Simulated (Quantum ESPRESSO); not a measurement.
# BP (F-43m): what a setting does to the phonons

Which settings are enough for the phonons of BP (F-43m)?

Main program and level: Quantum ESPRESSO 7.5; DFT LDA, scalar-relativistic, plane waves, PseudoDojo norm-conserving pseudopotentials.

Experimental background.

“Thermal expansion coefficients of high thermal conducting BAs and BP materials” (2019, arxiv:1906.04101) reports for BP, zinc blende, by single-crystal XRD (Mo K-alpha) (metal-flux-grown single crystal, 100 K): lattice constant a (cubic a at 100 K) 4.5383 ± 0.0008 Å.

“Boron phosphide under pressure: in situ study by Raman scattering and X-ray diffraction” (2015, arxiv:1505.05714) reports for BP, zinc blende, by Raman scattering, 514.5 nm, backscattering (synthetic BP; powder or crystal not specified, 300 K): Raman mode (TO at Gamma (T2), ambient spectrum) 794 cm⁻¹ [very weak band; the pressure fit in the same paper quotes about 797 cm-1].

### Step 1. The structure

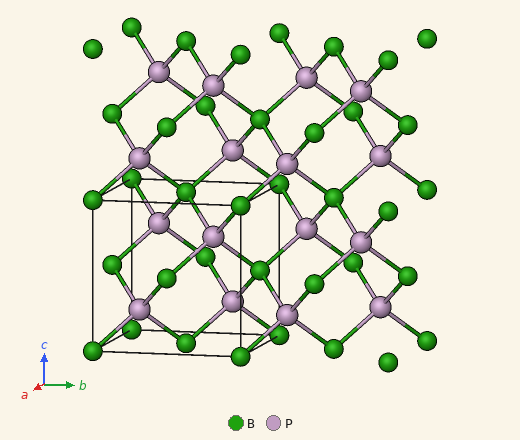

The cell as given, slightly off an axis (boron green, phosphorus pink). 1×2×2 cells are drawn. This picture shows the conventional cell, with its axes. Bonds to atoms that aren't drawn are left out. Some periodic images of atoms are drawn too.

Coordinates:

```
B P
1.0
    -2.26900    0.00000    2.26900
     0.00000    2.26900    2.26900
    -2.26900    2.26900    0.00000
B P
1 1
Direct
  0.00000 0.00000 0.00000
  0.25000 0.25000 0.25000
```

### Step 2. A probe with smearing

Before anything dear is run, a loose run with smearing shows whether this is a metal and how far the cell is from rest.

Input file probe.in:

```
&CONTROL
  calculation = 'scf'
  prefix      = 'x'
  outdir      = './tmp'
  pseudo_dir  = './pseudo'
  tprnfor     = .true.
  tstress     = .true.
  verbosity   = 'high'
/
&SYSTEM
  ibrav       = 2
  celldm(1)   = 8.57557715
  nat         = 2
  ntyp        = 2
  ecutwfc     = 84.0
  occupations = 'smearing'
  smearing    = 'gaussian'
  degauss     = 0.01
/
&ELECTRONS
  conv_thr         = 1.0d-07
  mixing_beta      = 0.7
  electron_maxstep = 100
/
ATOMIC_SPECIES
 B      10.8100  B.upf
 P      30.9738  P.upf
ATOMIC_POSITIONS crystal
 B      0.000000000   0.000000000   0.000000000
 P      0.250000000   0.250000000   0.250000000
K_POINTS automatic
 6 6 6 0 0 0
```

Run with:

```console
OMP_NUM_THREADS=1 mpirun -n 8 pw.x -nk 8 -in probe.in > probe.out
```

What it wrote:

```text
[banners, grids, parts of the stress and lines that vanish by symmetry left out]
Program PWSCF v.7.5
     bravais-lattice index     =            2
     lattice parameter (alat)  =       8.5756  a.u.
[...]
kinetic-energy cutoff     =      84.0000  Ry
     charge density cutoff     =     336.0000  Ry
     scf convergence threshold =      1.0E-07
[...]
Exchange-correlation= SLA  PW   NOGX NOGC
                           (   1   4   0   0   0   0   0)
[...]
24 Sym. Ops. (no inversion) found
[...]
(     0          1          0      )
                  (     0          0          1      )
[...]
(  0.0000000  1.0000000  0.0000000 )
                  (  0.0000000  0.0000000  1.0000000 )
[...]
(     1          0         -1      )
                  (     0          0         -1      )
[...]
(  0.0000000  1.0000000  0.0000000 )
[...]
(    -1          0          1      )
                  (    -1          0          0      )
[...]
(  0.0000000  0.0000000  1.0000000 )
                  (  0.0000000 -1.0000000  0.0000000 )
[...]
number of k points=    16  Gaussian smearing, width (Ry)=  0.0100
[...]
End of self-consistent calculation
[...]
the Fermi energy is     9.6462 ev
!    total energy              =     -19.88983981 Ry
[...]
convergence has been achieved in   6 iterations
[...]
atom    1 type  1   force =    -0.00000000   -0.00000000   -0.00000000
     atom    2 type  2   force =    -0.00000000    0.00000000    0.00000000
[...]
Total force =     0.000000     Total SCF correction =     0.000000
[...]
total   stress  (Ry/bohr**3)                   (kbar)     P=      -54.30
[...]
XML data file, charge density, pseudopotentials, collected wavefunctions

   JOB DONE.
```

Elapsed: 1.1 s, on 8 MPI ranks of Arm Neoverse V2, shared host; 8.5 s of CPU time.

This step gave:

```yaml
volume_per_atom: 11.68 Å³
pressure: -5.43 GPa
gap_on_the_k_mesh: 1.315 eV
```

A gap of 1.3 eV opens on this mesh, so the crystal is taken as an insulator; the start stands at -5.4 GPa.

### Step 3. Relaxation

The relaxation runs at a cutoff a fifth above that of the response, since stress converges more slowly with the basis than frequencies do. Forces and stress are brought to rest with tight thresholds.

Input file relax.in:

```
&CONTROL
  calculation   = 'vc-relax'
  prefix        = 'x'
  outdir        = './tmp'
  pseudo_dir    = './pseudo'
  tprnfor       = .true.
  tstress       = .true.
  forc_conv_thr = 2.0d-05
  etot_conv_thr = 1.0d-07
  nstep         = 40
/
&SYSTEM
  ibrav       = 2
  celldm(1)   = 8.57557715
  nat         = 2
  ntyp        = 2
  ecutwfc     = 101
  occupations = 'fixed'
  nbnd        = 6
/
&ELECTRONS
  conv_thr         = 1.0d-11
  mixing_beta      = 0.7
  electron_maxstep = 100
/
&IONS
/
&CELL
  press_conv_thr = 0.2
/
ATOMIC_SPECIES
 B      10.8100  B.upf
 P      30.9738  P.upf
ATOMIC_POSITIONS crystal
 B      0.000000000   0.000000000   0.000000000
 P      0.250000000   0.250000000   0.250000000
K_POINTS automatic
 10 10 10 0 0 0
```

Run with:

```console
OMP_NUM_THREADS=1 mpirun -n 8 pw.x -nk 8 -in relax.in > relax.out
```

What it wrote:

```text
[banners, grids, parts of the stress and lines that vanish by symmetry left out]
[banner, memory and clock lines left out]
Program PWSCF v.7.5

[...]
kinetic-energy cutoff     =     101.0000  Ry
     charge density cutoff     =     404.0000  Ry
     scf convergence threshold =      1.0E-11
[...]
energy convergence thresh.=      1.0E-07
     force convergence thresh. =      2.0E-05
     press convergence thresh. =      2.0E-01
     Exchange-correlation= SLA  PW   NOGX NOGC
                           (   1   4   0   0   0   0   0)
[...]
24 Sym. Ops. (no inversion) found
[...]
number of k points=    47
[...]
End of self-consistent calculation
[...]
highest occupied, lowest unoccupied level (ev):     9.0220   10.2231
!    total energy              =     -19.89112472 Ry
[...]
convergence has been achieved in  10 iterations
[...]
atom    1 type  1   force =     0.00000000    0.00000000    0.00000000
     atom    2 type  2   force =     0.00000000    0.00000000    0.00000000
     Total force =     0.000000     Total SCF correction =     0.000000
[...]
total   stress  (Ry/bohr**3)                   (kbar)     P=      -55.50
[...]
number of bfgs steps    =   0
[...]
CELL_PARAMETERS (alat=  8.57557715)
[...]
ATOMIC_POSITIONS (crystal)
B                0.0000000000        0.0000000000        0.0000000000
P                0.2500000000        0.2500000000        0.2500000000
[...]
New effective cutoffs (rho, wfc):  409.23  102.91
[...]
End of self-consistent calculation
[...]
highest occupied, lowest unoccupied level (ev):     9.4088   10.5781
!    total energy              =     -19.89211472 Ry
[...]
convergence has been achieved in   7 iterations
[...]
atom    1 type  1   force =    -0.00000000    0.00000000   -0.00000000
     atom    2 type  2   force =     0.00000000   -0.00000000    0.00000000
     Total force =     0.000000     Total SCF correction =     0.000000
[...]
total   stress  (Ry/bohr**3)                   (kbar)     P=       -9.35
[...]
number of bfgs steps    =   1
[...]
CELL_PARAMETERS (alat=  8.57557715)
[...]
ATOMIC_POSITIONS (crystal)
B               -0.0000000000       -0.0000000000        0.0000000000
P                0.2500000000        0.2500000000        0.2500000000
[...]
New effective cutoffs (rho, wfc):  410.78  103.30
[...]
End of self-consistent calculation
[...]
highest occupied, lowest unoccupied level (ev):     9.4868   10.6497
!    total energy              =     -19.89214105 Ry
[...]
convergence has been achieved in   9 iterations
[...]
atom    1 type  1   force =    -0.00000000   -0.00000000    0.00000000
     atom    2 type  2   force =     0.00000000    0.00000000    0.00000000
     Total force =     0.000000     Total SCF correction =     0.000000
[...]
total   stress  (Ry/bohr**3)                   (kbar)     P=        0.45
[...]
number of bfgs steps    =   2
[...]
CELL_PARAMETERS (alat=  8.57557715)
[...]
ATOMIC_POSITIONS (crystal)
B                0.0000000000        0.0000000000       -0.0000000000
P                0.2500000000        0.2500000000        0.2500000000
[...]
New effective cutoffs (rho, wfc):  410.71  103.29
[...]
End of self-consistent calculation
[...]
highest occupied, lowest unoccupied level (ev):     9.4832   10.6464
!    total energy              =     -19.89214111 Ry
[...]
convergence has been achieved in   6 iterations
[...]
atom    1 type  1   force =     0.00000000   -0.00000000    0.00000000
     atom    2 type  2   force =    -0.00000000    0.00000000   -0.00000000
     Total force =     0.000000     Total SCF correction =     0.000000
[...]
total   stress  (Ry/bohr**3)                   (kbar)     P=       -0.00
[...]
bfgs converged in   4 scf cycles and   3 bfgs steps
[...]
End of BFGS Geometry Optimization
     Final enthalpy           =     -19.8921411072 Ry
     File ./tmp/x.bfgs deleted, as requested
[...]
CELL_PARAMETERS (alat=  8.57557715)
[...]
ATOMIC_POSITIONS (crystal)
B                0.0000000000        0.0000000000       -0.0000000000
P                0.2500000000        0.2500000000        0.2500000000
[...]
Final scf calculation at the relaxed structure.
[...]
kinetic-energy cutoff     =     101.0000  Ry
     charge density cutoff     =     404.0000  Ry
     scf convergence threshold =      1.0E-13
[...]
press convergence thresh. =      2.0E-01
     Exchange-correlation= SLA  PW   NOGX NOGC
                           (   1   4   0   0   0   0   0)
[...]
24 Sym. Ops. (no inversion) found
[...]
number of k points=    47
[...]
c_bands:  1 eigenvalues not converged
[...]
End of self-consistent calculation
[...]
highest occupied, lowest unoccupied level (ev):     9.4832   10.6464
!    total energy              =     -19.89213972 Ry
[...]
convergence has been achieved in  11 iterations
[...]
atom    1 type  1   force =    -0.00000000   -0.00000000    0.00000000
     atom    2 type  2   force =    -0.00000000    0.00000000   -0.00000000
     Total force =     0.000000     Total SCF correction =     0.000000
[...]
total   stress  (Ry/bohr**3)                   (kbar)     P=       -0.01
[...]
XML data file, charge density, pseudopotentials, collected wavefunctions
```

Run time: 8.2 s. Hardware: 8 MPI ranks.

Step by step:

| step | energy less that of the first step (eV) | largest force (eV/Å) | pressure (GPa) | volume (Å³) |
| --- | --- | --- | --- | --- |
| 1 | 0.0000 | 0.0000 | -5.55 | 23.36 |
| 2 | -0.0135 | 0.0000 | -0.93 | 22.71 |
| 3 | -0.0138 | 0.0000 | 0.04 | 22.58 |
| 4 | -0.0138 | 0.0000 | 0.00 | 22.59 |
| 5 | -0.0138 | 0.0000 | 0.00 | 22.59 |

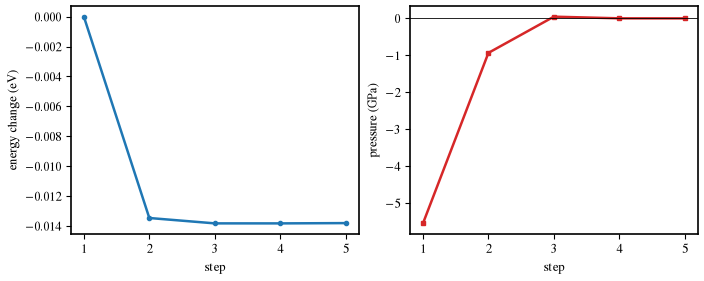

Energy and pressure along the relaxation.

| conventional cell, symmetrised | before | after | change |
| --- | --- | --- | --- |
| a (Å) | 4.538 | 4.487 | -1.1 % |
| b (Å) | 4.538 | 4.487 | -1.1 % |
| c (Å) | 4.538 | 4.487 | -1.1 % |
| volume (Å³/atom) | 11.68 | 11.29 | -3.3 % |

The relaxed structure:

```cif
data_structure
_symmetry_space_group_name_H-M 'P 1'
_symmetry_Int_Tables_number 1
_cell_length_a 3.1729
_cell_length_b 3.1729
_cell_length_c 3.1729
_cell_angle_alpha 60.000
_cell_angle_beta 60.000
_cell_angle_gamma 60.000
_cell_volume 22.59
loop_
_atom_site_label
_atom_site_type_symbol
_atom_site_fract_x
_atom_site_fract_y
_atom_site_fract_z
_atom_site_occupancy
B1 B 0.00000 0.00000 0.00000 1
P2 P 0.25000 0.25000 0.25000 1
```

The last row of the table of steps is pw.x's closing run on a basis chosen anew for the final cell, so its energy can jump.

Numbers from this step:

```yaml
volume_per_atom: 11.29 Å³
pressure: -0.001 GPa
gap_on_the_k_mesh: 1.163 eV
```

The volume changes by -3.3 % from the cell with which this run began.

### Step 4. Self-consistent run for the response

Perturbation theory inherits every error of the wavefunctions, so the threshold is set near the limit of the arithmetic. With a gap, occupations are fixed, which also allows the response to an electric field.

Input file scf.in:

```
&CONTROL
  calculation = 'scf'
  prefix      = 'x'
  outdir      = './tmp'
  pseudo_dir  = './pseudo'
  tprnfor     = .true.
  tstress     = .true.
/
&SYSTEM
  ibrav       = 2
  celldm(1)   = 8.47940402
  nat         = 2
  ntyp        = 2
  ecutwfc     = 84.0
  occupations = 'fixed'
  nbnd        = 6
/
&ELECTRONS
  conv_thr         = 1.0d-12
  mixing_beta      = 0.7
  electron_maxstep = 100
/
ATOMIC_SPECIES
 B      10.8100  B.upf
 P      30.9738  P.upf
ATOMIC_POSITIONS crystal
 B      0.000000000   0.000000000   0.000000000
 P      0.250000000   0.250000000   0.250000000
K_POINTS automatic
 12 12 12 0 0 0
```

Run with:

```console
OMP_NUM_THREADS=1 mpirun -n 8 pw.x -nk 8 -in scf.in > scf.out
```

What it wrote:

```text
[banners, grids, parts of the stress and lines that vanish by symmetry left out]
[banner, memory and clock lines left out]
Program PWSCF v.7.5

[...]
kinetic-energy cutoff     =      84.0000  Ry
     charge density cutoff     =     336.0000  Ry
     scf convergence threshold =      1.0E-12
[...]
Exchange-correlation= SLA  PW   NOGX NOGC
                           (   1   4   0   0   0   0   0)
[...]
24 Sym. Ops. (no inversion) found
[...]
number of k points=    72
[...]
c_bands:  1 eigenvalues not converged
[...]
End of self-consistent calculation
[...]
highest occupied, lowest unoccupied level (ev):     9.4831   10.6405
!    total energy              =     -19.89214088 Ry
[...]
convergence has been achieved in  10 iterations
[...]
atom    1 type  1   force =     0.00000000    0.00000000    0.00000000
     atom    2 type  2   force =     0.00000000    0.00000000    0.00000000
     Total force =     0.000000     Total SCF correction =     0.000000
[...]
total   stress  (Ry/bohr**3)                   (kbar)     P=       -0.10
[...]
XML data file, charge density, pseudopotentials, collected wavefunctions
```

Run time: 2.6 s. Hardware: 8 MPI ranks.

This step gave:

```
pressure          : -0.01 GPa
gap on the k-mesh : 1.157 eV
```

The cell stands at -0.01 GPa, close enough for phonons.

(Part 1 of 4 ends here.)

[Host names and launcher messages were left out of these logs when they were recorded.]

[Logs are printed without paths, hosts, clocks, repeated set-up lines and the standing remarks that a program may print on its own settings, such as how far it seeks lower states.]

[Hosts, paths, dates, database ids (printed as entryN), source tags and the programs' standing remarks are cut or masked in the printed files.]
